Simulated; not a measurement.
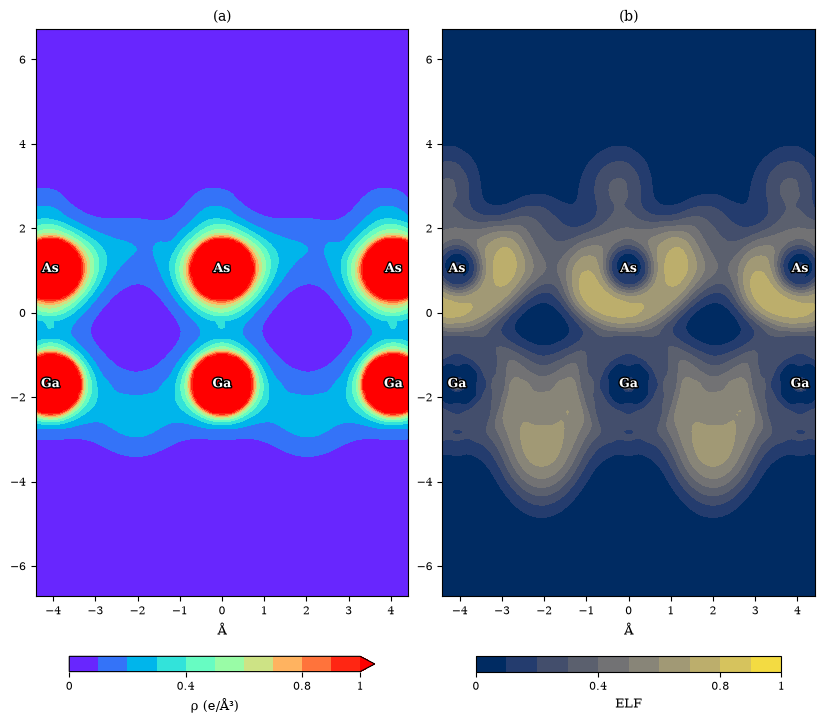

The picture shows: Ga2As2O (slab). (a) valence pseudo-density; (b) electron localisation function on the (100) plane of the calculation cell, a cut from vacuum to vacuum.

A point of a scan over the structure, not its minimum; not relaxed (largest force 1.3 eV/Å); PAW files of the earlier set (soft_1); the program warned that a starting moment wasn't kept; spin-polarised, but the moments vanished.

Method: DFT PBE, scalar-relativistic, plane waves, PAW.

Input file:

```
crystal:
  lattice:
    - [4.062960926, 0.0, 0.0]
    - [-2.031480463, 3.5186273765, 0.0]
    - [0.0, 0.0, 19.6715433583]
  atoms:
    - { symbol: As, position: [0.0, 0.0, 0.203339409] }
    - { symbol: Ga, position: [0.3333333333, 0.6666666667, 0.2454992137] }
    - { symbol: As, position: [0.3333333333, 0.6666666667, 0.3841855388] }
    - { symbol: Ga, position: [0.6666666667, 0.3333333333, 0.4153991992] }
    - { symbol: O, position: [0.6666666667, 0.7777777778, 0.4480531961], spin: 2.0 }
basis:
  ecutwfc: 420
kpoints:
  mp_grid: { grid: [9, 9, 1] }
hamiltonian:
  xc: pbe
  pseudopotentials: { kind: paw, paw: { folder: soft_1 } }
scf:
  occupations: { method: gaussian, width: 0.05 }
output:
  forces: true
  eigenvalues: true
  populations: true
  write_density: true
  write_potential: true
  elf: true
  volumetric_format: npy
magnetization:
  spin_polarized: true
relax:
  adjacent_minimum: "off"
  f_tol: 0.025
  max_steps: 16
  constraints: [{ sites: [0, 1, 2, 3] }, { sites: [4], fix: xy }]
efield:
  axis: 3
  dipole_correction: true
  ramp_width: 0.04
```

Command:

```sh
dft run input.yaml --threads 2 --pin off --max-ram 6144MiB --backend cpu --events-out ev --progress --plain --runs-dir out
```

The fields are those of the run's last geometry, not of the input's.

Q: Read the bonding off the picture.

A: Atoms in the plane: Ga and As. Ga–As (2.73 Å): the density is about 0.31 e/Å³ at the midpoint, with its minimum of 0.24 e/Å³ about 1.2 Å from Ga; the ELF is about 0.55 at the midpoint and 0.25 at its lowest between the atoms. The density dies away to nearly zero in the vacuum.

Q: Does the calculation make it a metal, or give it a gap?

A: It is metallic or semimetallic at this level of theory: no gap opens.

Run time: a run of the PBE relaxation behind this (5 atoms in its input) took 5.8 min of wall time on 2 threads of Arm Neoverse V2, with a peak memory of 0.97 GiB. The host was shared with other jobs. The program was a development build.
